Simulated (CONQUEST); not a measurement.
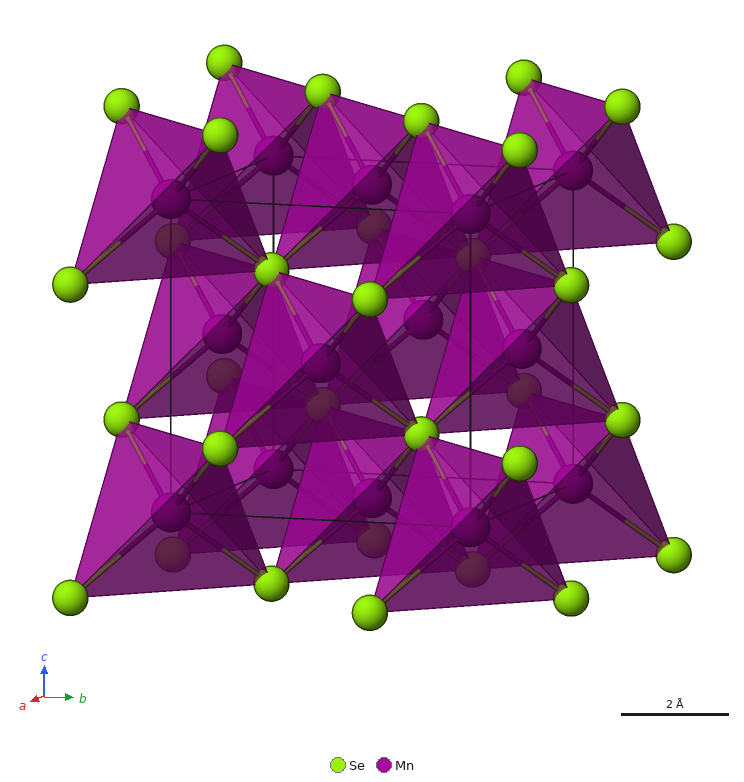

Figure 1. The input geometry (polyhedral view of the cell 2 times as large as that of the calculation, set on its symmetry axes, seen slightly off an axis; polyhedra are completed across the faces of the cell).

Band-structure run, with input and output: MnSe

System: MnSe (F-43m, 4 atoms in the cell).
Method: Kohn-Sham DFT of a periodic cell, PBE with D2, PseudoDojo NC PBE, spin-polarised (CONQUEST 1.3).

The structure derives from an entry of the Crystallography Open Database. It belongs to a series of runs on one base structure; here: volume scaled by 1.08.

## Input
```
IO.Title MnSe
IO.Coordinates coords.dat
IO.FractionalAtomicCoords F
IO.Iprint 2
IO.Iprint_init 1
General.NumberOfSpecies 3
General.PseudopotentialType hamann
General.DFT_D2 T
AtomMove.TypeOfRun static
AtomMove.FullStress T
Grid.GridCutoff 150
DM.SolutionMethod diagon
Diag.MPMesh F
Diag.kT 0.00734986
minE.SCTolerance 1e-6
Diag.SmearingType 1
Diag.MPOrder 1
SC.MaxIters 100
Spin.SpinPolarised T
Spin.FixSpin F
SC.LinearMixingFactor 0.3
SC.MaxPulay 8
minE.SelfConsistent F
General.LoadRho T
Diag.KspaceLines T
Diag.NumKptLines 9
Diag.NumKpts 8
IO.writeDOS T
%block ChemicalSpeciesLabel
1 78.960 Se
2 54.940 Mn_1
3 54.940 Mn_2
%endblock
%block Se
Atom.SpinNeUp 8.0000
Atom.SpinNeDn 8.0000
%endblock
%block Mn_1
Atom.SpinNeUp 9.5000
Atom.SpinNeDn 5.5000
%endblock
%block Mn_2
Atom.SpinNeUp 5.5000
Atom.SpinNeDn 9.5000
%endblock
%block Diag.KpointLines
0.000000 0.000000 0.000000
0.000000 0.500000 0.000000
0.000000 0.500000 0.000000
0.500000 0.500000 0.000000
0.500000 0.500000 0.000000
0.000000 0.000000 0.000000
0.000000 0.000000 0.000000
0.000000 0.000000 0.500000
0.000000 0.000000 0.500000
0.000000 0.500000 0.500000
0.000000 0.500000 0.500000
0.500000 0.500000 0.500000
0.500000 0.500000 0.500000
0.000000 0.000000 0.500000
0.000000 0.500000 0.000000
0.000000 0.500000 0.500000
0.500000 0.500000 0.000000
0.500000 0.500000 0.500000
%endblock
```

Hardware: 1 thread of Intel Xeon (Sapphire Rapids), 64 GiB of memory available, shared host.

Command:
```bash
Conquest (self-consistent run, then this one in the same folder)
```

## What the program printed
```
Simulation cell dimensions:     7.9790 a0 x     7.9790 a0 x    11.2840 a0

      Atomic coordinates (a0)
         Atom         X         Y         Z  Species
            1    0.0000    3.9895    2.8210        1
            2    3.9895    0.0000    8.4630        1
            3    0.0000    0.0000    0.0000        2
            4    3.9895    3.9895    5.6420        3
    Using
        This calculation includes non-local pseudopotentials,
         with a maximum core radius of      7.15384292

    Job title: MnSe
    Job to be run: static calculation

    Ground state search:
      Support functions represented with PAO basis
      1:1 PAO to SF mapping
      Spin-polarised electrons; population difference free
      Solving for the K matrix using diagonalisation
      Using order  1 Methfessel-Paxton smearing

    Integration grid size:     48 x   48 x   64

    Integration grid spacing:  0.166 a0 x 0.166 a0 x 0.176 a0

    Number of species:  3
    --------------------------------------------------------
    |   #  mass (au)  Charge (e)  SF Rad (a0)  NSF  Label  |
    --------------------------------------------------------
    |   1     78.960      16.000        6.700   18  Se     |
    |   2     54.940      15.000        7.405   19  Mn_1   |
    |   3     54.940      15.000        7.405   19  Mn_2   |
    --------------------------------------------------------

    The functional used will be GGA PBE96

           radial cut-off to be used is taken to be max PAO cut-off radius for this species:    6.366323

           greatest ang. mom. for making density from PAOs:  2

           radial cut-off to be used is taken to be max PAO cut-off radius for this species:    7.153843

           greatest ang. mom. for making density from PAOs:  2

           radial cut-off to be used is taken to be max PAO cut-off radius for this species:    7.153843

           greatest ang. mom. for making density from PAOs:  2
    Minimum blocs/proc is     2304. Maximum blocs/proc is     2304
    set_atom_dens: In set_atomic_density, electrons (spin=1):      31.000000000000
    set_atom_dens: In set_atomic_density, electrons (spin=2):      31.000000000000
 matrix_size & matrix_size_padH =           74          74

    Screened ion int: energy:    -357.725866276416 Ha

          Harris-Foulkes Energy            :      -460.356201695848370 Ha
          GroundState Energy (kT --> 0)    :      -460.355967080818743 Ha
          Free Energy (E-TS)               :      -460.355849773303930 Ha
          DFT Total Energy                 :      -460.390467828831049 Ha
          Total number of electrons        :        62.000056884525108
          Number of electrons spin up      :        31.000028442262568
          Number of electrons spin down    :        31.000028442262536
          Spin polarisation (NeUP - NeDN)  :         0.000000000000032
      | Number of electrons (u/d)=        31.000028       31.000028
      |* band energy as 2Tr[K.H] =       -82.958066582651895 Ha
      |  screened ion-ion energy =      -357.725866276415502 Ha
      |  Ha correction           =        -0.966728104184782 Ha
      |  XC correction           =       -18.680294986621330 Ha
      | GS Energy with kT -> 0   =      -460.355967080818743 Ha
      | Free Energy as E-TS      =      -460.355849773303930 Ha
      |* Harris-Foulkes energy   =      -460.356201695848370 Ha
      |* DFT total energy        =      -460.390467828831049 Ha
      |  estimated accuracy      =         0.034266132982680 Ha
    get_E_and_F: Change in energy during last step of electronic optimisation:  0.00000E+00

    BIBLIOGRAPHY: Please consider citing the following references in the conquest.bib file

    CONQUEST:         Bowler2002pt, Miyazaki2004, Nakata2020
    Basis:            Bowler2019
    DM:               Bowler:2006xr
    Pseudopotentials: Hamann2013, Bowler2019
    XC functional:    Perdew1996
```

## File coords.dat
```
    7.9789933977     0.0000000000     0.0000000000
    0.0000000000     7.9789933977     0.0000000000
    0.0000000000     0.0000000000    11.2840006768
4
  0.0000000000   3.9894966988   2.8210001692 1 T T T
  3.9894966988   0.0000000000   8.4630005076 1 T T T
  0.0000000000   0.0000000000   0.0000000000 2 T T T
  3.9894966988   3.9894966988   5.6420003384 3 T T T
```

## Key numbers

| quantity | value |
| --- | --- |
| outcome | converged |
| space group (tolerance 0.01 Å) | F-43m (216) |
| electrons treated | 62 |
| Fermi energy of the self-consistent step | −5.368 eV |
| gap on the band path | 1.67 eV |
| net moment of the cell | 0.00 μB |
| wall time | 15 s |
| peak memory | 0.74 GiB |

## Remarks

Settings chosen away from the usual ones: volume scaled by 1.08. The settings depart from the standard set-up of this series, which can bear on the numbers.
